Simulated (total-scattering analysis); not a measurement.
# Aqueous CsBr, 3.0 mol/kg: structure factor

The sample is aqueous CsBr, 3.0 mol/kg at 300 K, 932 atoms in a periodic box. The method: classical molecular dynamics, Joung-Cheatham ions (J. Phys. Chem. B 112, 9020 (2008)); SPC/E water (Berendsen, Grigera and Straatsma, J. Phys. Chem. 91, 6269 (1987)). The density is 1.42 g/cm³. All curves are averages over 12.5 ps.

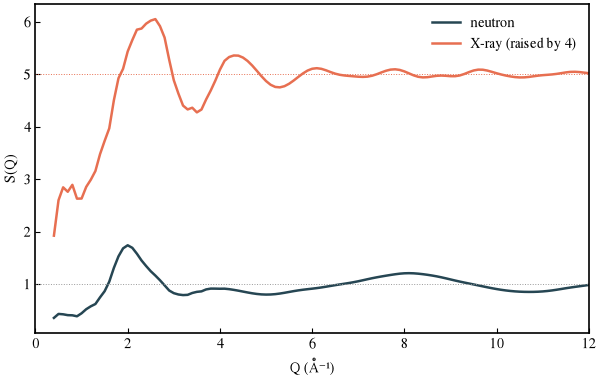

The X-ray curve is highest at Q = 2.57 Å⁻¹ (S ≈ 2.1), the neutron curve at 1.99 Å⁻¹ (S ≈ 1.7). The two differ because they weigh the pairs of atoms differently: O–O counts for 29 % with X-rays (at Q = 0, by the numbers of electrons) and 9 % with neutrons, H–H for 2 % and 45 %. For neutrons all hydrogen is taken as deuterium. The first clear peak of the X-ray curve, at 2.57 Å⁻¹, stands for a repeat length of 2π/Q = 2.44 Å. S(Q) may fall below zero in this (Faber–Ziman) form, because a smooth part from the difference between the atoms, ⟨f²⟩ − ⟨f⟩², is taken off first.

| pair (the largest shares) | share for X-rays at Q = 0 (%) | share for neutrons (%) |
| --- | --- | --- |
| H–H | 1.8 | 45.4 |
| O–H | 14.6 | 39.5 |
| O–O | 29.2 | 8.6 |
| Cs–O | 21.4 | 0.9 |
| Br–O | 13.6 | 1.1 |
| Cs–H | 5.4 | 2.0 |

Values given without a source come from calculations.

Cost of the run (LAMMPS, dynamics of 21800 steps in all, Cs4H150Br4O75, 932 atoms): 68 s of wall time on 1 thread of Arm Neoverse V2, shared host.
